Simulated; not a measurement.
# Te on the Mg site in MgAl₂C₂: how the atoms around it move

Te on the Mg site in MgAl₂C₂, a crystal with space group P3̄m1: neutral, in a supercell of 90 atoms. The atoms were relaxed with PBEsol.

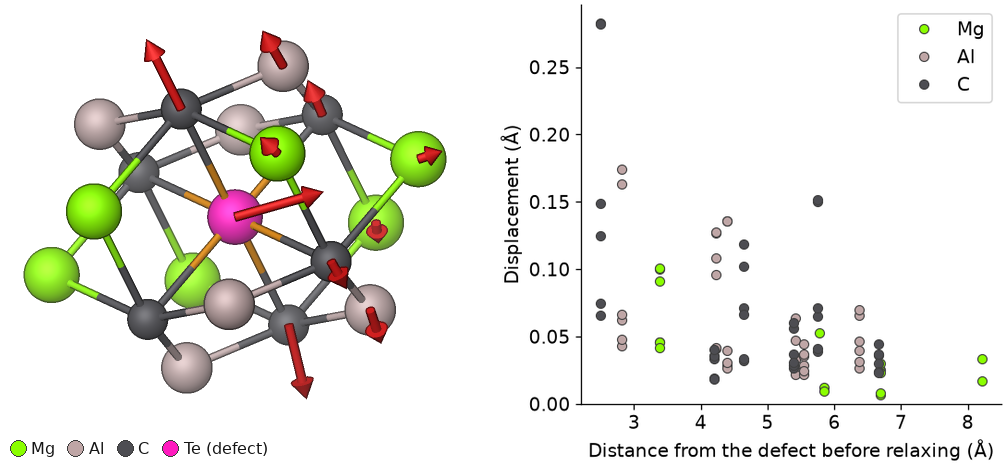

Left: the surroundings of the defect before relaxing, with arrows 5 times as long as the displacements. Right: how far each other atom moves.

The nearest neighbours of the Te atom are six C. Some of them move toward it and others away: C from 2.49 Å to 2.31–2.80 Å. Four Al from farther out come as near as that, 2.73–2.86 Å away. Te itself leaves the site's centre by 0.32 Å. The largest displacement of another atom is 0.28 Å; beyond 5.1 Å, half the shortest distance between a defect and its periodic image, no atom moves by more than 0.16 Å.

Measured cost: 3.2 min on 4 threads of Intel Xeon Platinum 8375C at 2.90GHz (Ice Lake), shared host (relaxation of atoms, PBEsol, Mg17Al36TeC36, 90 atoms, k-mesh 1×1×1, cutoff 420 eV).
